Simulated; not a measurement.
# Monte Carlo simulation of the spins in ZrNi₅

ZrNi₅ (space group F4̄3m, No. 216), with a = 6.702 Å. Classical Heisenberg spins (512 of them), simulated by Monte Carlo with exchange couplings computed with PBEsol.

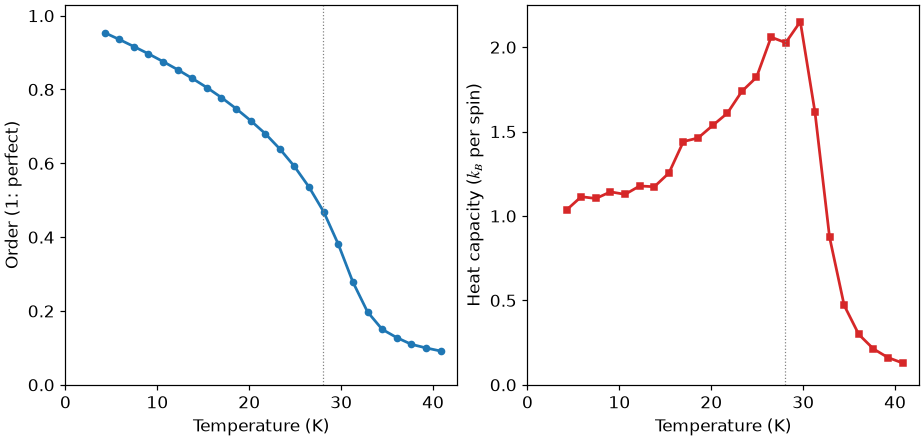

The heat capacity peaks near 28 K, where the ferromagnetic order breaks down. Mean-field theory with the same couplings puts the transition at 34 K, about 20 % higher, because it leaves out the fluctuations of neighbouring spins. Couplings and temperature belong to the order that was computed; the real material may order differently. Above the peak a little order remains because the simulated piece of crystal is finite, and the scatter of the points is statistical. Towards low temperature the heat capacity tends to one k_B per spin, not to zero: the spins are classical vectors.

Cost of the run (SCF, exchange couplings and bands, from a saved state, PBEsol, spin-polarised, ZrNi5, 6 atoms, k-mesh 10×10×10, cutoff 420 eV): 9.9 min of wall time on 4 threads of Arm Neoverse V2, shared host. The earlier runs whose files it reads are not counted.
